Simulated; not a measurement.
# Si3N4 (P6_3/m): Mg_i (void), q = +2

How does the lattice of Si3N4 (P6_3/m) respond to Mg_i (void) at charge +2, and which states lie at the filling edge? The model is a cell of 126 host atoms with 1 Mg put in.

Program: an electronic-structure code. Level of theory: plane-wave PAW DFT, PBEsol; relaxation and single points of a defect supercell at fixed charge in a uniform background. Results are calculated unless marked as measured.

**1. Starting point**

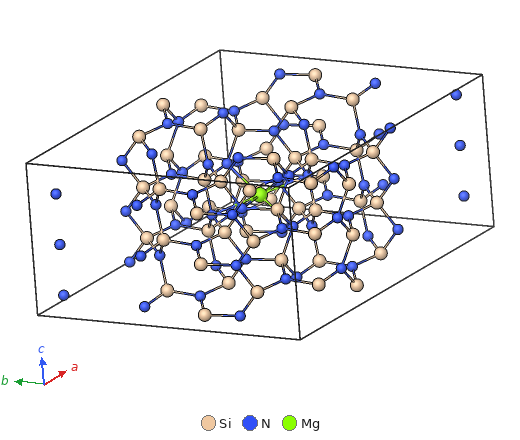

Start, viewed from a free direction; silicon light orange, nitrogen blue, magnesium green. Bonds to atoms that aren't drawn are left out.

The cell holds 127 atoms: 54 Si, 72 N and 1 Mg. Cell: a = 13.206 Å, b = 13.206 Å, c = 8.731 Å, α = 90.0°, β = 90.0°, γ = 120.0°. It derives from Si3N4 (space group P6_3/m). Nearest the centre at fractional (0.000, 1.000, 0.667): Mg127 at 0.00 Å, N117 at 2.52 Å, N121 at 2.52 Å, N112 at 2.52 Å, N76 at 2.52 Å, N69 at 2.52 Å, N84 at 2.52 Å, Si102 at 2.79 Å. The cell carries charge +2.

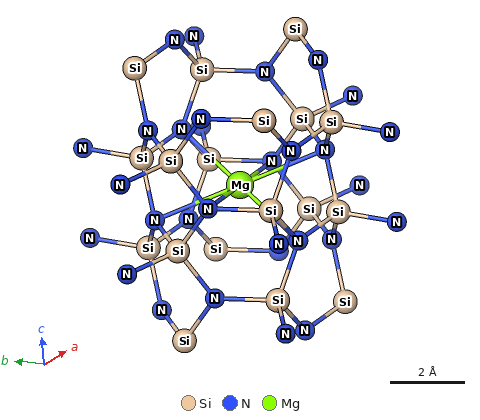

The atoms within 5 Å of the centre.

The host's dielectric constants go in as inputs: (4.29, 4.29, 4.37) for the electrons alone, (8.29, 8.29, 8.25) with the ions, from a response run on this crystal (DFPT, PBEsol) at that run's own cell.

The cell's shortest repeat is 8.7 Å.

**2. Relaxing the atoms, PBEsol**

Random displacements of about 0.05 Å break the site symmetry at the start, so that the relaxation can reach a distorted minimum if there is one. Forces are taken at one point at (¼, ¼, ¼). The cell holds 2 electrons fewer than the neutral one, with a uniform background that keeps it neutral on the whole.

qp2.relax/input.yaml

```yaml
crystal:
  lattice:
    - [11.43668588, 6.60297367, 0.0]
    - [-11.43668588, 6.60297367, 0.0]
    - [0.0, 0.0, 8.73076733]
  atoms:
    - { symbol: Si, position: [0.01950046, 0.80655545, 0.25] }
    - { symbol: Si, position: [0.3528338, 0.47322211, 0.25] }
    - { symbol: Si, position: [0.68616713, 0.13988878, 0.25] }
    - { symbol: Si, position: [0.21294502, 0.01950046, 0.08333333] }
    - { symbol: Si, position: [0.54627835, 0.68616713, 0.08333333] }
    - { symbol: Si, position: [0.87961168, 0.3528338, 0.08333333] }
    - { symbol: Si, position: [0.13988878, 0.45372165, 0.08333333] }
    - { symbol: Si, position: [0.47322211, 0.12038832, 0.08333333] }
    - { symbol: Si, position: [0.80655545, 0.78705498, 0.08333333] }
    - { symbol: Si, position: [0.19344455, 0.21294502, 0.25] }
    - { symbol: Si, position: [0.52677789, 0.87961168, 0.25] }
    - { symbol: Si, position: [0.86011122, 0.54627835, 0.25] }
    - { symbol: Si, position: [0.12038832, 0.6471662, 0.25] }
    - { symbol: Si, position: [0.45372165, 0.31383287, 0.25] }
    - { symbol: Si, position: [0.78705498, 0.98049954, 0.25] }
    - { symbol: Si, position: [0.31383287, 0.86011122, 0.08333333] }
    - { symbol: Si, position: [0.6471662, 0.52677789, 0.08333333] }
    - { symbol: Si, position: [0.98049954, 0.19344455, 0.08333333] }
    - { symbol: "N", position: [0.0, 0.66666667, 0.25] }
    - { symbol: "N", position: [0.33333333, 0.33333333, 0.25] }
    - { symbol: "N", position: [0.66666667, 0.0, 0.25] }
    - { symbol: "N", position: [0.0, 0.33333333, 0.08333333] }
    - { symbol: "N", position: [0.33333333, 0.0, 0.08333333] }
    - { symbol: "N", position: [0.66666667, 0.66666667, 0.08333333] }
    - { symbol: "N", position: [0.21345843, 0.45653274, 0.25] }
    - { symbol: "N", position: [0.54679176, 0.12319941, 0.25] }
    - { symbol: "N", position: [0.8801251, 0.78986608, 0.25] }
    - { symbol: "N", position: [0.09025902, 0.8801251, 0.08333333] }
    - { symbol: "N", position: [0.42359235, 0.54679176, 0.08333333] }
    - { symbol: "N", position: [0.75692569, 0.21345843, 0.08333333] }
    - { symbol: "N", position: [0.12319941, 0.57640765, 0.08333333] }
    - { symbol: "N", position: [0.45653274, 0.24307431, 0.08333333] }
    - { symbol: "N", position: [0.78986608, 0.90974098, 0.08333333] }
    - { symbol: "N", position: [0.21013392, 0.09025902, 0.25] }
    - { symbol: "N", position: [0.54346726, 0.75692569, 0.25] }
    - { symbol: "N", position: [0.87680059, 0.42359235, 0.25] }
    - { symbol: "N", position: [0.1198749, 0.21013392, 0.08333333] }
    - { symbol: "N", position: [0.45320824, 0.87680059, 0.08333333] }
    - { symbol: "N", position: [0.78654157, 0.54346726, 0.08333333] }
    - { symbol: "N", position: [0.24307431, 0.78654157, 0.25] }
    - { symbol: "N", position: [0.57640765, 0.45320824, 0.25] }
    - { symbol: "N", position: [0.90974098, 0.1198749, 0.25] }
    - { symbol: Si, position: [0.01950046, 0.80655545, 0.58333333] }
    - { symbol: Si, position: [0.3528338, 0.47322211, 0.58333333] }
    - { symbol: Si, position: [0.68616713, 0.13988878, 0.58333333] }
    - { symbol: Si, position: [0.21294502, 0.01950046, 0.41666667] }
    - { symbol: Si, position: [0.54627835, 0.68616713, 0.41666667] }
    - { symbol: Si, position: [0.87961168, 0.3528338, 0.41666667] }
    - { symbol: Si, position: [0.13988878, 0.45372165, 0.41666667] }
    - { symbol: Si, position: [0.47322211, 0.12038832, 0.41666667] }
    - { symbol: Si, position: [0.80655545, 0.78705498, 0.41666667] }
    - { symbol: Si, position: [0.19344455, 0.21294502, 0.58333333] }
    - { symbol: Si, position: [0.52677789, 0.87961168, 0.58333333] }
    - { symbol: Si, position: [0.86011122, 0.54627835, 0.58333333] }
    - { symbol: Si, position: [0.12038832, 0.6471662, 0.58333333] }
    - { symbol: Si, position: [0.45372165, 0.31383287, 0.58333333] }
    - { symbol: Si, position: [0.78705498, 0.98049954, 0.58333333] }
    - { symbol: Si, position: [0.31383287, 0.86011122, 0.41666667] }
    - { symbol: Si, position: [0.6471662, 0.52677789, 0.41666667] }
    - { symbol: Si, position: [0.98049954, 0.19344455, 0.41666667] }
    - { symbol: "N", position: [0.0, 0.66666667, 0.58333333] }
    - { symbol: "N", position: [0.33333333, 0.33333333, 0.58333333] }
    - { symbol: "N", position: [0.66666667, 0.0, 0.58333333] }
    - { symbol: "N", position: [0.0, 0.33333333, 0.41666667] }
    - { symbol: "N", position: [0.33333333, 0.0, 0.41666667] }
    - { symbol: "N", position: [0.66666667, 0.66666667, 0.41666667] }
    - { symbol: "N", position: [0.21345843, 0.45653274, 0.58333333] }
    - { symbol: "N", position: [0.54679176, 0.12319941, 0.58333333] }
    - { symbol: "N", position: [0.8801251, 0.78986608, 0.58333333] }
    - { symbol: "N", position: [0.09025902, 0.8801251, 0.41666667] }
    - { symbol: "N", position: [0.42359235, 0.54679176, 0.41666667] }
    - { symbol: "N", position: [0.75692569, 0.21345843, 0.41666667] }
    - { symbol: "N", position: [0.12319941, 0.57640765, 0.41666667] }
    - { symbol: "N", position: [0.45653274, 0.24307431, 0.41666667] }
    - { symbol: "N", position: [0.78986608, 0.90974098, 0.41666667] }
    - { symbol: "N", position: [0.21013392, 0.09025902, 0.58333333] }
    - { symbol: "N", position: [0.54346726, 0.75692569, 0.58333333] }
    - { symbol: "N", position: [0.87680059, 0.42359235, 0.58333333] }
    - { symbol: "N", position: [0.1198749, 0.21013392, 0.41666667] }
    - { symbol: "N", position: [0.45320824, 0.87680059, 0.41666667] }
    - { symbol: "N", position: [0.78654157, 0.54346726, 0.41666667] }
    - { symbol: "N", position: [0.24307431, 0.78654157, 0.58333333] }
    - { symbol: "N", position: [0.57640765, 0.45320824, 0.58333333] }
    - { symbol: "N", position: [0.90974098, 0.1198749, 0.58333333] }
    - { symbol: Si, position: [0.01950046, 0.80655545, 0.91666667] }
    - { symbol: Si, position: [0.3528338, 0.47322211, 0.91666667] }
    - { symbol: Si, position: [0.68616713, 0.13988878, 0.91666667] }
    - { symbol: Si, position: [0.21294502, 0.01950046, 0.75] }
    - { symbol: Si, position: [0.54627835, 0.68616713, 0.75] }
    - { symbol: Si, position: [0.87961168, 0.3528338, 0.75] }
    - { symbol: Si, position: [0.13988878, 0.45372165, 0.75] }
    - { symbol: Si, position: [0.47322211, 0.12038832, 0.75] }
    - { symbol: Si, position: [0.80655545, 0.78705498, 0.75] }
    - { symbol: Si, position: [0.19344455, 0.21294502, 0.91666667] }
    - { symbol: Si, position: [0.52677789, 0.87961168, 0.91666667] }
    - { symbol: Si, position: [0.86011122, 0.54627835, 0.91666667] }
    - { symbol: Si, position: [0.12038832, 0.6471662, 0.91666667] }
    - { symbol: Si, position: [0.45372165, 0.31383287, 0.91666667] }
    - { symbol: Si, position: [0.78705498, 0.98049954, 0.91666667] }
    - { symbol: Si, position: [0.31383287, 0.86011122, 0.75] }
    - { symbol: Si, position: [0.6471662, 0.52677789, 0.75] }
    - { symbol: Si, position: [0.98049954, 0.19344455, 0.75] }
    - { symbol: "N", position: [0.0, 0.66666667, 0.91666667] }
    - { symbol: "N", position: [0.33333333, 0.33333333, 0.91666667] }
    - { symbol: "N", position: [0.66666667, 0.0, 0.91666667] }
    - { symbol: "N", position: [0.0, 0.33333333, 0.75] }
    - { symbol: "N", position: [0.33333333, 0.0, 0.75] }
    - { symbol: "N", position: [0.66666667, 0.66666667, 0.75] }
    - { symbol: "N", position: [0.21345843, 0.45653274, 0.91666667] }
    - { symbol: "N", position: [0.54679176, 0.12319941, 0.91666667] }
    - { symbol: "N", position: [0.8801251, 0.78986608, 0.91666667] }
    - { symbol: "N", position: [0.09025902, 0.8801251, 0.75] }
    - { symbol: "N", position: [0.42359235, 0.54679176, 0.75] }
    - { symbol: "N", position: [0.75692569, 0.21345843, 0.75] }
    - { symbol: "N", position: [0.12319941, 0.57640765, 0.75] }
    - { symbol: "N", position: [0.45653274, 0.24307431, 0.75] }
    - { symbol: "N", position: [0.78986608, 0.90974098, 0.75] }
    - { symbol: "N", position: [0.21013392, 0.09025902, 0.91666667] }
    - { symbol: "N", position: [0.54346726, 0.75692569, 0.91666667] }
    - { symbol: "N", position: [0.87680059, 0.42359235, 0.91666667] }
    - { symbol: "N", position: [0.1198749, 0.21013392, 0.75] }
    - { symbol: "N", position: [0.45320824, 0.87680059, 0.75] }
    - { symbol: "N", position: [0.78654157, 0.54346726, 0.75] }
    - { symbol: "N", position: [0.24307431, 0.78654157, 0.91666667] }
    - { symbol: "N", position: [0.57640765, 0.45320824, 0.91666667] }
    - { symbol: "N", position: [0.90974098, 0.1198749, 0.91666667] }
    - { symbol: Mg, position: [0.0, 1.0, 0.666667] }
  host:
    repeats: [1, 1, 3]
    atoms:
      - { symbol: Si, position: [0.01950046, 0.80655545, 0.75] }
      - { symbol: Si, position: [0.3528338, 0.47322211, 0.75] }
      # ... 40 more atoms of the perfect host
total_charge: 2
basis:
  ecutwfc: 420
  xc_grid: 2
hamiltonian:
  xc: pbesol
  pseudopotentials: { kind: paw, paw: { folder: soft_1 }, xc_functional: pbe }
kpoints:
  mp_grid: { grid: [1, 1, 1], shift: [0.25, 0.25, 0.25] }
scf:
  occupations: { method: fixed }
  max_iter: 80
output:
  forces: true
  charged_corrections:
    epsilon: [4.29, 4.29, 4.37]
    static_epsilon: [8.29, 8.29, 8.25]
    defect_position: [0.0, 1.0, 0.666667]
relax:
  f_tol: 0.02
  max_steps: 80
  random_displacement: { amplitude: 0.05, seed: 657 }
checkpoint:
  write: "../qp2.relax.run"
  compress: false
  write_wavefunctions: true
  write_every: 100000
```

The run is started by

```
dft run input.yaml --threads 4 --pin off --max-ram 15073MiB --backend cpu --events-out ev --progress --plain --runs-dir out
```

Numbers of over 12 decimals in the logs are rounded to 6 here.

The log of the run:

```text
[... repeated set-up lines and file paths are left out, and long positions are rounded to six places ...]
Engine: dft, aarch64-unknown-linux-gnu
Pseudopotentials: kind: paw
Pseudopotential: Si, paw, valence charge 4, recommended cutoff 420 eV (normal), soft_1/Si.paw
Pseudopotential: N, paw, valence charge 5, recommended cutoff 420 eV (normal), soft_1/N.paw
Pseudopotential: Mg, paw, valence charge 10, recommended cutoff 420 eV (normal), soft_1/Mg.paw
Functional definition: PBEsol
  exchange = pbesol_x
  correlation = pbesol_c
Crystal: 127 atoms, lattice volume = 1318.628 Å³
Basis set: ecut = 420 eV, 25805 PW (Γ), exchange–correlation on 180×180×120 points (8 copies of the dense FFT grid, shifted against one another)
Bands: 419, of which v1, the nominal top of the filled ones, is band 292 counted from 1 (291 counted from 0)
Symmetry: 1 space group operations
k-points: 1
Non-local potential: Si, projectors of the file, l = 0: 2, l = 1: 2, l = 2: 1
Non-local potential: N, projectors of the file, l = 0: 2, l = 1: 2, l = 2: 1
Non-local potential: Mg, projectors of the file, l = 0: 3, l = 1: 2, l = 2: 1
PAW form: soft (Blöchl's): semilocal exchange-correlation on the pseudo side does not see the compensation charge
PAW frozen core: Si, regenerated for the run's functional, and the local potential with it (the file was generated under x = pbe(κ = 0.804, μ = 0.219515), c = pbe(β = 0.066725))
PAW frozen core: N, regenerated for the run's functional, and the local potential with it (the file was generated under x = pbe(κ = 0.804, μ = 0.219515), c = pbe(β = 0.066725))
PAW frozen core: Mg, regenerated for the run's functional, and the local potential with it (the file was generated under x = pbe(κ = 0.804, μ = 0.219515), c = pbe(β = 0.066725))
PAW one-centre angular grid: Si, 110 points (default); XC on 64 Gauss nodes
PAW one-centre angular grid: N, 110 points (default); XC on 64 Gauss nodes
PAW one-centre angular grid: Mg, 110 points (default); XC on 64 Gauss nodes
Initial density: superposition of atomic densities (chi_scale 0.1, normalization cell, long waves kept (reshape's long-wave potential 0.48 eV rms))
Initial wavefunctions: pseudopotential atomic-orbital guess
Functional: x = pbesol(κ = 0.804, μ = 0.123457), c = pbesol(β = 0.046)
SCF iter   1: F=—  HF=-62988.534387 eV  |F-HF|=—  |Δ(HF+E_count)|=         —  Δρ=1.50e-1  dr2=3.13e2  ethr=3.10e-3  ⟨swp⟩=7.0  Hψ=1653  notcnv=0  defer=123
preconditioner: auto → Resta (q_TF=auto, 2.382 Å⁻¹)  ε∞=3.6  [insulator: Δε(μ)=2.949 eV  Ē_g=15.299 eV  n_scr=282 (ndim 8)  ℏωp=24.5 eV  f_vac=0.009  ε∞_Penn≈3.6]
SCF iter   2: F=—  HF=-62893.245953 eV  |F-HF|=—  |Δ(HF+E_count)|=    9.53e1  Δρ=4.90e-2  dr2=1.87e1  ethr=3.10e-3  ⟨swp⟩=4.0  Hψ=943  notcnv=0  defer=124
SCF iter   3: F=—  HF=-62889.643588 eV  |F-HF|=—  |Δ(HF+E_count)|=    3.60e0  Δρ=2.40e-2  dr2=4.33e0  ethr=3.10e-3  ⟨swp⟩=2.0  Hψ=298  notcnv=0  defer=125
SCF iter   4: F=—  HF=-62888.988568 eV  |F-HF|=—  |Δ(HF+E_count)|=   6.55e-1  Δρ=2.60e-3  dr2=9.92e-2  ethr=7.41e-4  ⟨swp⟩=4.0  Hψ=591  notcnv=0  defer=125
SCF iter   5: F=—  HF=-62889.014218 eV  |F-HF|=—  |Δ(HF+E_count)|=   2.57e-2  Δρ=1.52e-3  dr2=3.30e-2  ethr=1.70e-5  ⟨swp⟩=3.0  Hψ=718  notcnv=0  defer=125
SCF iter   6: F=—  HF=-62889.019037 eV  |F-HF|=—  |Δ(HF+E_count)|=   4.82e-3  Δρ=3.61e-4  dr2=2.79e-3  ethr=5.66e-6  ⟨swp⟩=2.0  Hψ=585  notcnv=0  defer=125
SCF iter   7: F=—  HF=-62889.021099 eV  |F-HF|=—  |Δ(HF+E_count)|=   2.06e-3  Δρ=1.43e-4  dr2=3.97e-4  ethr=4.78e-7  ⟨swp⟩=2.0  Hψ=590  notcnv=0  defer=125
SCF iter   8: F=—  HF=-62889.021603 eV  |F-HF|=—  |Δ(HF+E_count)|=   5.04e-4  Δρ=8.36e-5  dr2=1.01e-4  ethr=6.81e-8  ⟨swp⟩=2.0  Hψ=588  notcnv=0  defer=125
SCF iter   9: F=-62889.021659 eV  HF=-62889.021652 eV  |F-HF|=6.80e-6  |Δ(HF+E_count)|=   4.92e-5  Δρ=2.43e-5  dr2=8.81e-6  ethr=1.71e-9  ⟨swp⟩=3.0  Hψ=1488  notcnv=0
SCF 1 converged in 9 iterations: F = -62889.021659 eV  dr2 = 8.81e-6
  greatest PAW one-centre occupation: 1.000 electrons in one spin orbital (limit 2), on the Mg atom at site 126 (counted from 0), in its partial waves of l = 0
relax step   1: F+E_penalty+E_count = -62889.02165908 eV  Δ(F+E_penalty+E_count) = +0.000e0 eV  max|allowed force component| = 4.356e0 eV/Å  Δτ_max = 0.0000 Å  (9 SCF iters, dr2 threshold 1.00e-5 eV, accepted)
[...]
relax step   2: F+E_penalty+E_count = -62893.66275208 eV  Δ(F+E_penalty+E_count) = -4.641e0 eV  max|allowed force component| = 2.131e0 eV/Å  Δτ_max = 0.0860 Å  (6 SCF iters, dr2 threshold 1.00e-4 eV, accepted)
relax step   3: F+E_penalty+E_count = -62895.85487340 eV  Δ(F+E_penalty+E_count) = -2.192e0 eV  max|allowed force component| = 2.198e-1 eV/Å  Δτ_max = 0.0851 Å  (6 SCF iters, dr2 threshold 1.00e-4 eV, accepted)
relax step   4: F+E_penalty+E_count = -62895.88444468 eV  Δ(F+E_penalty+E_count) = -2.957e-2 eV  max|allowed force component| = 5.979e-2 eV/Å  Δτ_max = 0.0158 Å  (5 SCF iters, dr2 threshold 3.02e-6 eV, accepted)
[...]
relax step   5: F+E_penalty+E_count = -62895.88828435 eV  Δ(F+E_penalty+E_count) = -3.840e-3 eV  max|allowed force component| = 5.035e-3 eV/Å  Δτ_max = 0.0097 Å  (6 SCF iters, accepted)
NSCF: frozen V_eff on 1 k-points
the band table was solved once a step of the walk had ended and its energy, with any forces and stress, was formed, with the checks that follow a solve (2102 applications of the Hamiltonian). They found nothing against the state; [...]
SCF converged after 6 iterations
Free energy (F): -62895.888284 eV
Harris-Foulkes:  -62895.888284 eV  (|F-HF|=8.64e-9)
Internal energy: -62895.888284 eV  (E = F + TS)
E sigma→0 (E₀):  -62895.888284 eV
Fermi energy:    8.052607 eV
--- Per-component energies (eV) ---
  E_band       = 226.389830
  E_kinetic    = 11993.939944
  E_local      = -19756.415739  (includes V_loc(G=0)·N_el)
  E_nonlocal   = 3861.177654
  E_hartree    = 6955.531782
  E_xc         = -7383.628929
  E_vxc        = -8144.413167  (∫ρ·V_xc dr)
  E_paw        = -36082.980906  (= ΣΔE_a)
  E_vpaw       = -1639.028600  (= ΣTr[D̂ρ^β])
  E_aug_tail   = 0.064461  (compensation charges beyond the density's cutoff)
  E_ewald      = -22487.362807
  E_core_change = 3.786255  (= ΣΔE_core)
  E_smearing   = -0.000000  (= −TS)
  E_closure    = 0.000000  (closes the sum)
  E_deformation_potential = 32.924371  (in the stress; not in F)
  Σ components = -62895.888284   (vs F -62895.888284, Δ=0.00e0)
--- Forces (eV/Å), atoms counted from 1 ---
  atom   1  Si    -0.00099492     0.00139527    -0.00074323
  atom   2  Si    -0.00196477     0.00117902     0.00065085
  [... 66 atoms left out ...]
  atom  69  N      0.00082211    -0.00101979     0.00180803
  [... 6 atoms left out ...]
  atom  76  N     -0.00017256     0.00039653     0.00112247
  [... 7 atoms left out ...]
  atom  84  N     -0.00300163    -0.00010745     0.00233549
  [... 3 atoms left out ...]
  atom  88  Si    -0.00203066    -0.00209446    -0.00266167
  [... 4 atoms left out ...]
  atom  93  Si    -0.00138576     0.00022129    -0.00070846
  [... 8 atoms left out ...]
  atom 102  Si     0.00263626    -0.00012384    -0.00260976
  [... 9 atoms left out ...]
  atom 112  N      0.00307911    -0.00041166    -0.00241994
  [... 4 atoms left out ...]
  atom 117  N      0.00057751    -0.00026138     0.00044949
  [... 3 atoms left out ...]
  atom 121  N     -0.00156168    -0.00147920    -0.00154313
  [... 5 atoms left out ...]
  atom 127  Mg    -0.00030385     0.00021205    -0.00000895
  max |Σ_I F_I| component: 1.29e-4 eV/Å
--- Charged-cell corrections in eV (Makov–Payne, q = +2.000 e, ε = [8.290, 8.290, 8.250]) ---
  F (periodic)     = -62895.888284  (uncorrected; the corrections below are reported, never added to it)
  E_corr1          = +0.873158  (monopole, q²α_M/2ε̄L, of the cell on which ε is isotropic)
  F Makov-Payne    = -62895.015126  (F + E_corr1; no measured alignment; for a localised charge, not one spread in a band: unchecked)
  no potential alignment in this run, which stands beside a crystal: run the host's input off dft write-host-input, and read the two finished runs by dft place-levels (neither reads a slab, a wire or a sheet, whose cell leaves a vacuum)
--- Band table (eV) ---
  k-point 0: bands = ["-67.2604", "-34.2501", "-34.1838", "-34.1837", [... 411 left out ...] "17.2821", "17.2994", "17.3230", "17.3455"]
--- Relaxed structure (5 steps of the walk, 5 accepted, 0 SCFs on fresh bases) ---
  F+E_penalty+E_count = -62895.88828435 eV   max|allowed force component| = 5.035e-3 eV/Å
  atoms:
    - { symbol: Si, position: [0.019873, 0.805907, 0.249021] }
    - { symbol: Si, position: [0.353015, 0.473797, 0.249879] }
    [... 66 atoms left out ...]
    - { symbol: N, position: [0.887261, 0.801760, 0.584709] }
    [... 6 atoms left out ...]
    - { symbol: N, position: [0.198527, 0.085276, 0.584720] }
    [... 7 atoms left out ...]
    - { symbol: N, position: [0.915018, 0.113001, 0.584728] }
    [... 3 atoms left out ...]
    - { symbol: Si, position: [0.218862, 0.021767, 0.752286] }
    [... 4 atoms left out ...]
    - { symbol: Si, position: [0.803399, 0.781411, 0.752262] }
    [... 8 atoms left out ...]
    - { symbol: Si, position: [0.978515, 0.196862, 0.752297] }
    [... 9 atoms left out ...]
    - { symbol: N, position: [0.085505, 0.887031, 0.748737] }
    [... 4 atoms left out ...]
    - { symbol: N, position: [0.801968, 0.914735, 0.748709] }
    [... 3 atoms left out ...]
    - { symbol: N, position: [0.113282, 0.198303, 0.748725] }
    [... 5 atoms left out ...]
    - { symbol: Mg, position: [0.000258, 1.000011, 0.666738] }
```

Elapsed: 2.7 min, on 4 threads of Arm Neoverse V1, shared host; peak memory 3.1 GiB.

(Part 1 of 2 ends here.)

[Logs are printed without paths, hosts, clocks, repeated set-up lines and the standing remarks that a program may print on its own settings, such as how far it seeks lower states.]

[Hosts, paths, dates, database ids (printed as entryN), source tags and the programs' standing remarks are cut or masked in the printed files.]

[A defect's name tells the site on which it was built; relaxed atoms can leave that site.]

[For some hosts the program warned that the k-mesh of the response run may be too coarse for force constants and the static dielectric constant; such warnings are not shown here.]
